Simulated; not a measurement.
**RbNaH₂: geometry relaxation**

System: RbNaH₂ (R-3m, 4 atoms in the cell).
Method: DFT PBE, scalar-relativistic, plane waves, PAW, no spin polarisation.

The structure was made by a generator, so it may or may not be a known phase.

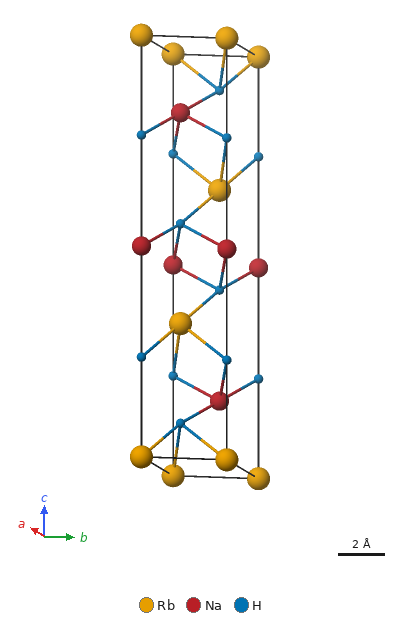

*The structure as given in the input (ball-and-stick view of the cell 3 times as large as that of the calculation, set on its symmetry axes, seen at an oblique angle).*

Results in brief:

| quantity | value |
| --- | --- |
| outcome | converged |
| space group (tolerance 0.01 Å) | R-3m (166) |
| electrons treated | 20 |
| free energy | −4785.9618 eV |
| Fermi energy | 1.821 eV |
| gap on the k-point mesh | 2.96 eV |
| pressure | 0.00 GPa |
| final volume | 81.60 Å³ |
| largest force (length of the vector) at the end | under 0.001 eV/Å |
| final cell | a = 6.788 Å, b = 6.788 Å, c = 6.788 Å, α = 32.79°, β = 32.79°, γ = 32.79° |
| hardware | 1 thread of Arm Neoverse V2, 24 GiB of memory available, shared host |
| wall time | 7.8 s |
| peak memory | 0.34 GiB |

The input:
```yaml
crystal:
  lattice:
    - [1.9159594817, 1.1061797225, 6.4182138371]
    - [-1.9159594817, 1.1061797225, 6.4182138371]
    - [0.0, -2.212359445, 6.4182138371]
  atoms:
    - { symbol: Rb, position: [0.0, 0.0, 0.0] }
    - { symbol: Na, position: [0.5, 0.5, 0.5] }
    - { symbol: H, position: [0.2365910375, 0.2365910375, 0.2365910375] }
    - { symbol: H, position: [0.7634089625, 0.7634089625, 0.7634089625] }
basis:
  ecutwfc: 420
kpoints:
  mp_grid: { grid: [6, 6, 6] }
hamiltonian:
  xc: pbe
scf:
  occupations: { method: fixed }
output:
  forces: true
  stress: true
  eigenvalues: true
  write_density: true
  write_potential: true
  elf: true
  volumetric_format: npy
relax:
  adjacent_minimum: "off"
  f_tol: 0.001
  max_steps: 60
  cell: { stress_tol: 0.01 }
```

Run as:
```bash
dft run input.yaml --threads 1 --pin off --max-ram 2048MiB --backend cpu --events-out ev --progress --plain --runs-dir out
```

Output:
```
basis.fft_grid_basis auto: the FFT boxes are laid along the combinations [[1, -1, 0], [0, 1, 0], [0, -1, 1]] of the cell's own vectors, 3.832, 6.789 and 3.832 Å long. The dense box has 27×48×27 points. Along the cell's own vectors, as sized, it would have 48×48×48, 3.16 times as many. Of the 12 symmetry operations that the crystal satisfies within crystal.symmetry.tolerance (time reversal apart; of a slab, those that keep its plane) the dense box along the cell's own vectors carries 12, and the one as laid loses 8 of those. basis.fft_grid_basis: typed keeps the cell's own vectors: state it where this run's energies or levels are differenced outside the engine with another run's, or held beside a run that keeps those vectors. Those combinations have planes normal to reciprocal vector 3, as the cell's own vectors have. Each planar average written beside output.write_density, output.write_potential has a row for each plane of the box: 27. The volumetric files lie along those combinations, not along the cell's own vectors: a cube or XSF file states them, and fields.json those of NumPy files.
Engine: dft, aarch64-unknown-linux-gnu
Pseudopotentials: kind: paw
Pseudopotential: Rb, paw, valence charge 9, recommended cutoff 420 eV (normal), Rb.paw
Pseudopotential: Na, paw, valence charge 9, recommended cutoff 420 eV (normal), Na.paw
Pseudopotential: H, paw, valence charge 1, recommended cutoff 420 eV (normal), H.paw
Functional definition: PBE
  parameter kappa = 0.804
  parameter beta = 0.06672455060314922
  exchange = pbe_x(kappa = kappa, mu = beta*pi^2/3)
  correlation = pbe_c(beta = beta)
Crystal: 4 atoms, lattice volume = 81.616 Å³
Basis set: ecut = 420 eV, 1599 PW (Γ), FFT grids on a1−a2, a2, −a2+a3, exchange–correlation on 54×96×54 points (8 copies of the dense FFT grid, shifted against one another)
Bands: 14, of which v1, the nominal top of the filled ones, is band 10 counted from 1 (9 counted from 0)
Symmetry: 12 space group operations
Space group: R-3m (ITA 166), of the structure as read, at distance tolerance 4.3e-5 Å
k-points: 32 of 216
Non-local potential: Rb, projectors of the file, l = 0: 3, l = 1: 2, l = 2: 2
Non-local potential: Na, projectors of the file, l = 0: 3, l = 1: 2, l = 2: 1
Non-local potential: H, projectors of the file, l = 0: 2, l = 1: 1
PAW form: soft (Blöchl's): semilocal exchange-correlation on the pseudo side does not see the compensation charge
PAW one-centre angular grid: Rb, 110 points (default); XC on 64 Gauss nodes
PAW one-centre angular grid: Na, 110 points (default); XC on 64 Gauss nodes
PAW one-centre angular grid: H, 110 points (default); XC on 64 Gauss nodes
Initial density: superposition of atomic densities (neutral atoms: chi_scale 0, normalization atom), corrected by the library's trained network
Initial wavefunctions: pseudopotential atomic-orbital guess
Functional: x = pbe(κ = 0.804, μ = 0.2195149727645171), c = pbe(β = 0.06672455060314922)
SCF iter   1: F=—  HF=-4785.961294 eV  |F-HF|=—  |Δ(HF+E_count)|=         —  Δρ=5.72e-4  dr2=3.94e-4  ethr=1.77e-3  ⟨swp⟩=5.4  Hψ=2252  notcnv=0  defer=57
preconditioner: auto → none  [insulator: Δε(μ)=2.948 eV  Ē_g=11.972 eV  n_scr=16 (ndim 8)  ℏωp=13.0 eV  f_vac=0.005  ε∞_Penn≈2.2]
SCF iter   2: F=—  HF=-4785.961743 eV  |F-HF|=—  |Δ(HF+E_count)|=   4.48e-4  Δρ=2.66e-4  dr2=6.33e-5  ethr=1.97e-6  ⟨swp⟩=3.1  Hψ=1224  notcnv=0  defer=62
SCF iter   3: F=—  HF=-4785.961804 eV  |F-HF|=—  |Δ(HF+E_count)|=   6.19e-5  Δρ=1.17e-4  dr2=7.65e-6  ethr=3.16e-7  ⟨swp⟩=2.1  Hψ=570  notcnv=0  defer=60
SCF iter   4: F=—  HF=-4785.961832 eV  |F-HF|=—  |Δ(HF+E_count)|=   2.80e-5  Δρ=4.98e-5  dr2=1.84e-6  ethr=3.83e-8  ⟨swp⟩=2.3  Hψ=604  notcnv=0  defer=61
iter 5 did not close the SCF: its close was put off for the readings that it lacked (scf_convergence_deferred on its scf_iter line)
SCF iter   5: F=-4785.961839 eV  HF=-4785.961839 eV  |F-HF|=3.42e-7  |Δ(HF+E_count)|=   6.23e-6  Δρ=1.07e-5  dr2=7.94e-8  ethr=9.18e-9  ⟨swp⟩=2.0  Hψ=608  notcnv=0  defer=62
SCF iter   6: F=-4785.961839 eV  HF=-4785.961839 eV  |F-HF|=8.48e-9  |Δ(HF+E_count)|=   3.73e-7  Δρ=2.13e-6  dr2=4.74e-9  ethr=3.97e-10  ⟨swp⟩=11.7  Hψ=3907  notcnv=0
SCF 1 converged in 6 iterations: F = -4785.961839 eV  dr2 = 4.74e-9
  greatest PAW one-centre occupation: 0.999 electrons in one spin orbital (limit 2), on the Na atom at site 1 (counted from 0), in its partial waves of l = 0
relax step   1: F+E_penalty+E_count = -4785.96183910 eV  Δ(F+E_penalty+E_count) = +0.000e0 eV  max|allowed force component| = 2.218e-3 eV/Å  Δτ_max = 0.0000 Å  P = -0.003 GPa  Ω = 81.616 Å³  (6 SCF iters, dr2 threshold 1.00e-7 eV, accepted)
Crystal: 4 atoms, lattice volume = 81.602 Å³
Initial density: handed on by an earlier stage of this run
Initial wavefunctions: those handed on with the density
iter 1 solved again at ethr=6.51e-8 eV; its pass at ethr=3.10e-3 eV (dr2=1.30e-5 eV) is discarded
SCF iter   1: F=—  HF=-4785.961863 eV  |F-HF|=—  |Δ(HF+E_count)|=         —  Δρ=8.61e-5  dr2=1.28e-5  ethr=6.51e-8  ⟨swp⟩=1.0  Hψ=2170  notcnv=0
preconditioner: auto → none  [insulator: Δε(μ)=2.960 eV  Ē_g=11.970 eV  n_scr=16 (ndim 8)  ℏωp=13.0 eV  f_vac=0.005  ε∞_Penn≈2.2]
SCF iter   2: F=—  HF=-4785.961843 eV  |F-HF|=—  |Δ(HF+E_count)|=   2.02e-5  Δρ=2.44e-5  dr2=2.37e-7  ethr=6.38e-8  ⟨swp⟩=2.0  Hψ=511  notcnv=0
SCF iter   3: F=—  HF=-4785.961844 eV  |F-HF|=—  |Δ(HF+E_count)|=   9.60e-7  Δρ=1.10e-5  dr2=3.76e-8  ethr=1.18e-9  ⟨swp⟩=2.1  Hψ=666  notcnv=0
SCF iter   4: F=—  HF=-4785.961844 eV  |F-HF|=—  |Δ(HF+E_count)|=   1.14e-8  Δρ=1.74e-6  dr2=8.25e-10  ethr=1.88e-10  ⟨swp⟩=1.0  Hψ=448  notcnv=0
SCF iter   5: F=-4785.961844 eV  HF=-4785.961844 eV  |F-HF|=9.09e-12  |Δ(HF+E_count)|=  3.87e-10  Δρ=1.79e-7  dr2=1.19e-11  ethr=1.54e-12  ⟨swp⟩=8.0  Hψ=2802  notcnv=0
SCF 2 converged in 5 iterations: F = -4785.961844 eV  dr2 = 1.19e-11
relax step   2: F+E_penalty+E_count = -4785.96184399 eV  Δ(F+E_penalty+E_count) = -4.889e-6 eV  max|allowed force component| = 1.900e-3 eV/Å  Δτ_max = 0.0018 Å  P = -0.004 GPa  Ω = 81.602 Å³  energy of the carried Pulay correction = +3.920e-6 eV  (5 SCF iters, dr2 threshold 3.07e-10 eV, accepted)
Crystal: 4 atoms, lattice volume = 81.598 Å³
iter 1 solved again at ethr=1.14e-8 eV; its pass at ethr=3.10e-3 eV (dr2=2.28e-6 eV) is discarded
SCF iter   1: F=—  HF=-4785.961864 eV  |F-HF|=—  |Δ(HF+E_count)|=         —  Δρ=3.65e-5  dr2=2.22e-6  ethr=1.14e-8  ⟨swp⟩=1.0  Hψ=2170  notcnv=0
preconditioner: auto → none  [insulator: Δε(μ)=2.959 eV  Ē_g=11.971 eV  n_scr=16 (ndim 8)  ℏωp=13.0 eV  f_vac=0.005  ε∞_Penn≈2.2]
SCF iter   2: F=—  HF=-4785.961847 eV  |F-HF|=—  |Δ(HF+E_count)|=   1.77e-5  Δρ=1.06e-5  dr2=4.87e-8  ethr=1.11e-8  ⟨swp⟩=2.0  Hψ=512  notcnv=0
SCF iter   3: F=—  HF=-4785.961847 eV  |F-HF|=—  |Δ(HF+E_count)|=  3.01e-10  Δρ=4.62e-6  dr2=7.16e-9  ethr=2.44e-10  ⟨swp⟩=1.9  Hψ=550  notcnv=0
SCF iter   4: F=-4785.961847 eV  HF=-4785.961847 eV  |F-HF|=1.06e-10  |Δ(HF+E_count)|=   2.05e-9  Δρ=7.65e-7  dr2=1.75e-10  ethr=1.13e-12  ⟨swp⟩=8.1  Hψ=3160  notcnv=0
SCF 3 converged in 4 iterations: F = -4785.961847 eV  dr2 = 1.75e-10
relax step   3: F+E_penalty+E_count = -4785.96184661 eV  Δ(F+E_penalty+E_count) = -2.618e-6 eV  max|allowed force component| = 6.905e-5 eV/Å  Δτ_max = 0.0008 Å  P = -0.002 GPa  Ω = 81.598 Å³  energy of the carried Pulay correction = +4.925e-6 eV  (4 SCF iters, dr2 threshold 2.26e-10 eV, accepted)
Initial wavefunctions: pseudopotential atomic-orbital guess (no wavefunctions were taken with the density)
iter 1 solved again at ethr=3.75e-7 eV; its pass at ethr=3.10e-3 eV (dr2=7.49e-5 eV) is discarded
SCF iter   1: F=—  HF=-4785.961860 eV  |F-HF|=—  |Δ(HF+E_count)|=         —  Δρ=1.10e-6  dr2=3.62e-10  ethr=3.75e-7  ⟨swp⟩=3.6  Hψ=3548  notcnv=0  defer=63
eigensolver tolerance schedule: the retry pair's looser diagonalisation over-reported the residual by 206637.96 of it (diagonalisation noise at an unbounded share of the residual, at the tolerance the schedule requests for it); recorded, not acted on — ethr = c·dr2/N_el stays at c = 1.0e-1
SCF iter   2: F=—  HF=-4785.961840 eV  |F-HF|=—  |Δ(HF+E_count)|=   1.97e-5  Δρ=7.23e-7  dr2=1.78e-10  ethr=1.81e-12  ⟨swp⟩=4.3  Hψ=1312  notcnv=0  defer=57
SCF iter   3: F=—  HF=-4785.961840 eV  |F-HF|=—  |Δ(HF+E_count)|=  8.19e-11  Δρ=4.44e-7  dr2=5.28e-11  ethr=1.00e-12  ⟨swp⟩=2.0  Hψ=685  notcnv=0  defer=57
SCF iter   4: F=—  HF=-4785.961840 eV  |F-HF|=—  |Δ(HF+E_count)|=  1.10e-10  Δρ=6.06e-8  dr2=1.73e-12  ethr=1.00e-12  ⟨swp⟩=2.0  Hψ=552  notcnv=0  defer=57
SCF iter   5: F=-4785.961840 eV  HF=-4785.961840 eV  |F-HF|=1.82e-12  |Δ(HF+E_count)|=  1.82e-12  Δρ=3.93e-8  dr2=8.32e-13  ethr=1.00e-12  ⟨swp⟩=9.8  Hψ=2856  notcnv=0
SCF 4 converged in 5 iterations: F = -4785.961840 eV  dr2 = 8.32e-13
relax step   4: F+E_penalty+E_count = -4785.96184015 eV  Δ(F+E_penalty+E_count) = +6.458e-6 eV  max|allowed force component| = 7.250e-5 eV/Å  Δτ_max = 0.0000 Å  P = -0.002 GPa  Ω = 81.598 Å³  stress off target by 2.33e-3 GPa  SCF on the basis re-selected at this cell (its energy is not comparable with the rows above)  (5 SCF iters)
```

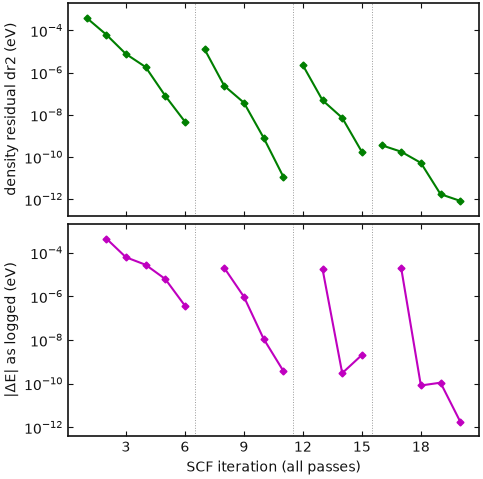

*Convergence of the self-consistent field: density residual dr2 and size of the energy change against the SCF iteration. The dotted lines part the SCF passes of the relaxation: geometry steps, rejected trials and re-solves on a re-selected basis.*

The passes take 6, 5, 4 and 5 iterations.

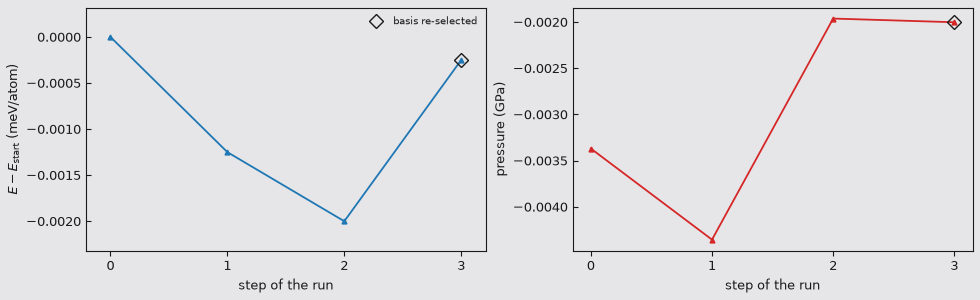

*Progress of the relaxation, step by step (the first geometry is step 0 here and step 1 in the log).*

Over 2 geometry steps the energy falls by next to nothing (0.0 meV per atom). Largest force component: 0.0022 eV/Å at the start, under 0.0001 eV/Å at the end. Pressure: 0.00 GPa at the start and 0.00 GPa at the end. The atoms keep their places (all moves are under 0.005 Å). The cell doesn't change. The space group stays R-3m (No. 166). A last SCF at the same geometry on a re-selected plane-wave basis shifts the energy by +0.0 meV per atom.

```
basis re-selected at this cell: Δ(F+E_penalty+E_count) = +6.458e-6 eV, ΔP = -0.000 GPa vs the last step (what re-selecting the basis moved, of the pressure what is left beyond the Pulay correction that the steps carried, after the strain that the cell walked since its last selection, with what the two solves' SCF thresholds leave and, on support functions, any second-order correction that the steps lacked; it is no measure of the basis error at this ecutwfc). This SCF's stress stands 2.33e-3 GPa from its target on what of the cell is left free (relax.cell.stress_tol is 1.00e-2 GPa) and its largest allowed force component is 7.25e-5 eV/Å (relax.f_tol is 1.00e-3 eV/Å): within both
SCF converged after 5 iterations
Free energy (F): -4785.961840 eV
Harris-Foulkes:  -4785.961840 eV  (|F-HF|=1.82e-12)
Internal energy: -4785.961840 eV  (E = F + TS)
E sigma→0 (E₀):  -4785.961840 eV
Fermi energy:    1.821311 eV
--- Per-component energies (eV) ---
  E_band       = -317.002219
  E_kinetic    = 339.798550
  E_local      = -1952.326097  (includes V_loc(G=0)·N_el)
  E_nonlocal   = 290.968294
  E_hartree    = 646.518488
  E_xc         = -187.829148
  E_vxc        = -210.575894  (∫ρ·V_xc dr)
  E_paw        = -2882.015497  (= ΣΔE_a)
  E_vpaw       = -77.901860  (= ΣTr[D̂ρ^β])
  E_aug_tail   = -0.002193  (compensation charges beyond the density's cutoff)
  E_ewald      = -1041.074237
  E_smearing   = -0.000000  (= −TS)
  E_closure    = 0.000000  (closes the sum)
  Σ components = -4785.961840   (vs F -4785.961840, Δ=0.00e0)
--- Forces (eV/Å), atoms counted from 1 ---
  atom   1  Rb    -0.00000000    -0.00000000    -0.00000000
  atom   2  Na     0.00000000     0.00000000     0.00000000
  atom   3  H     -0.00000000     0.00000000     0.00007250
  atom   4  H      0.00000000    -0.00000000    -0.00007250
  max |Σ_I F_I| component: 3.61e-20 eV/Å
--- Stress (GPa, compression-positive) ---
       -0.001840      -0.000000       0.000000
       -0.000000      -0.001840      -0.000000
        0.000000      -0.000000      -0.002328
  P = ⅓ Tr σ = -0.0020 GPa (-0.020 kbar)
--- Band table (eV; the first three rows and the last of 32) ---
  k-point 0: bands = ["-48.7954", "-24.3762", "-20.7462", "-20.6841", "-20.6841", "-8.4981", "-8.1307", "-8.1307", "-0.7594", "1.6430", "4.8187", "8.9529", "8.9529", "10.0006"]
  k-point 1: bands = ["-48.7952", "-24.3540", "-20.7453", "-20.6893", "-20.6853", "-8.4505", "-8.3675", "-8.1792", "-0.3754", "1.6077", "5.4259", "7.7881", "8.8507", "9.5257"]
  k-point 2: bands = ["-48.7948", "-24.3091", "-20.7436", "-20.6997", "-20.6878", "-8.7989", "-8.3521", "-8.2738", "0.4720", "1.6436", "5.9490", "6.8291", "7.4280", "9.0429"]
  k-point 31: bands = ["-48.7954", "-24.3763", "-20.7458", "-20.6841", "-20.6841", "-8.5132", "-8.1308", "-8.1308", "0.0242", "0.4189", "6.1079", "8.3992", "8.9610", "8.9610"]
--- Relaxed structure (3 steps of the walk, 3 accepted, 1 SCFs on fresh bases) ---
  F+E_penalty+E_count = -4785.96184015 eV   max|allowed force component| = 7.250e-5 eV/Å   (the final SCF, on the basis selected at the relaxed cell)
  cell:  # Å, volume = 81.5984 Å³
    - [1.9158965935627652, 1.1061434140329494, 6.41721645715492]
    - [-1.9158965935627652, 1.1061434140329494, 6.41721645715492]
    - [1.6133246669244574e-34, -2.2122868280658996, 6.41721645715492]
  atoms:
    - { symbol: Rb, position: [-2.8154306893982407e-21, -2.8154306893982343e-21, -2.8154306893982268e-21] }
    - { symbol: Na, position: [0.49999999999999994, 0.49999999999999994, 0.49999999999999994] }
    - { symbol: H, position: [0.23653635257265784, 0.23653635257265784, 0.23653635257265784] }
    - { symbol: H, position: [0.7634636474273421, 0.7634636474273421, 0.7634636474273422] }
```

Trajectory as extended XYZ (Å, eV, eV/Å), 4 frames, from step=1 to step=4:
```
4
Lattice="1.9160 1.1062 6.4182 -1.9160 1.1062 6.4182 0.0000 -2.2124 6.4182" Properties=species:S:1:pos:R:3:forces:R:3 step=1 energy=-4785.96184 pressure_GPa=-0.00
Rb    0.0000    0.0000    0.0000    0.0000   0.0000   0.0000
Na    0.0000    0.0000    9.6273    0.0000   0.0000   0.0000
H     0.0000    0.0000    4.5555    0.0000   0.0000  -0.0022
H     0.0000    0.0000   14.6992    0.0000   0.0000   0.0022
4
Lattice="1.9159 1.1062 6.4173 -1.9159 1.1062 6.4173 0.0000 -2.2123 6.4173" Properties=species:S:1:pos:R:3:forces:R:3 step=2 energy=-4785.96184 pressure_GPa=-0.00
Rb    0.0000    0.0000    0.0000    0.0000   0.0000   0.0000
Na    0.0000    0.0000    9.6259    0.0000   0.0000   0.0000
H     0.0000    0.0000    4.5530    0.0000   0.0000   0.0019
H     0.0000    0.0000   14.6988    0.0000   0.0000  -0.0019
4
Lattice="1.9159 1.1061 6.4172 -1.9159 1.1061 6.4172 0.0000 -2.2123 6.4172" Properties=species:S:1:pos:R:3:forces:R:3 step=3 energy=-4785.96185 pressure_GPa=-0.00
Rb    0.0000    0.0000    0.0000    0.0000   0.0000   0.0000
Na    0.0000    0.0000    9.6258    0.0000   0.0000   0.0000
H     0.0000    0.0000    4.5537    0.0000   0.0000   0.0001
H     0.0000    0.0000   14.6979    0.0000   0.0000  -0.0001
4
Lattice="1.9159 1.1061 6.4172 -1.9159 1.1061 6.4172 0.0000 -2.2123 6.4172" Properties=species:S:1:pos:R:3:forces:R:3 step=4 energy=-4785.96184 pressure_GPa=-0.00
Rb    0.0000    0.0000    0.0000    0.0000   0.0000   0.0000
Na    0.0000    0.0000    9.6258    0.0000   0.0000   0.0000
H     0.0000    0.0000    4.5537    0.0000   0.0000   0.0001
H     0.0000    0.0000   14.6979    0.0000   0.0000  -0.0001
```

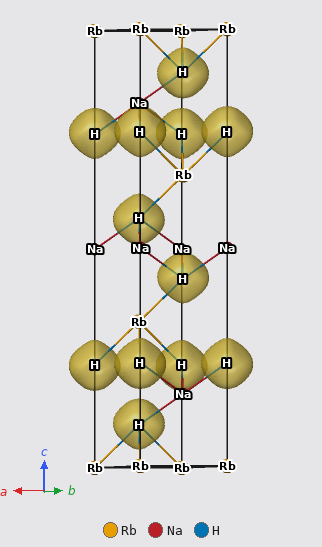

*Isosurface of the ELF at 0.85 (yellow), seen at an oblique angle. Core shells and regions of very low density are left out. Sticks mark near contacts. The outline is the cell set on symmetry axes.*

Along the contacts the grid gives the following. Rb–H (2.89 Å): the ELF climbs to about 1 towards the hydrogen, as it does in any bond to H. Core electrons are frozen (PAW), so the fields are smoothed inside the atomic spheres.

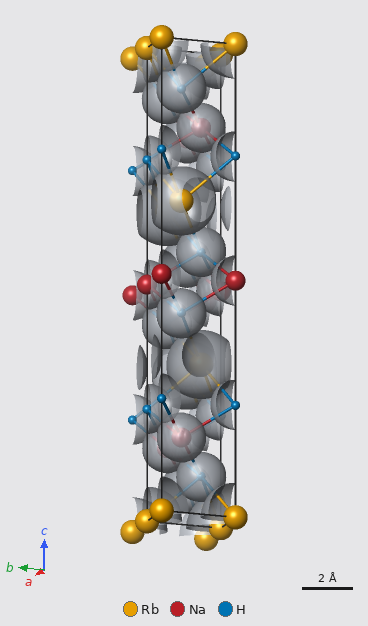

*Isosurface of the valence pseudo-density at 0.1 e/Å³ (grey), seen at an oblique angle. Sticks mark near contacts. The outline is the cell set on symmetry axes.*

At this value the density breaks into separate islands; it holds about 90 % of the electrons treated as valence (semicore included). It is pinched off along the Na–H (2.59 Å) and Rb–H (2.89 Å) contacts. On the grid the lowest density along these lines, outside the cores, is 0.06 e/Å³ (Na–H, 2.59 Å) and 0.08 e/Å³ (Rb–H, 2.89 Å).

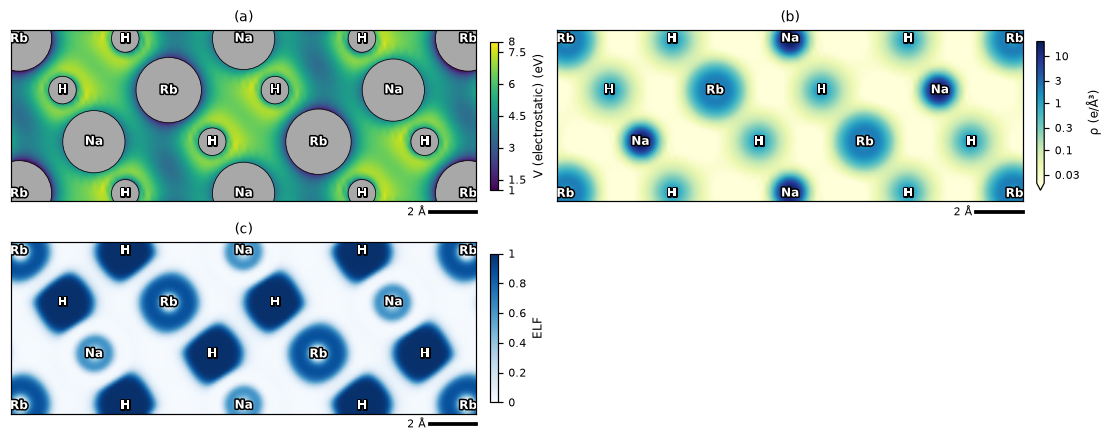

*(a) electrostatic potential energy of an electron; (b) valence pseudo-density; (c) electron localisation function on the (110) plane of the conventional cell. Grey discs, where drawn, cover atomic cores.*

The section cuts through Rb, Na and H sites. Rb–H (2.89 Å): ρ at the midpoint is about 0.1 e/Å³, with its minimum of 0.08 e/Å³ about 1.6 Å from Rb; the ELF climbs to about 1 towards the hydrogen. Away from the nuclei the density in this plane falls to 0.01 e/Å³ at its lowest. The strong features right at Rb and Na lie inside the PAW spheres (semicore, d or f shells) and say nothing about bonding. Outside the cores the potential energy rises away from the atoms and is highest about 1.0 Å from the nearest atoms; outside the discs it spans about 6 eV, and its zero is arbitrary.
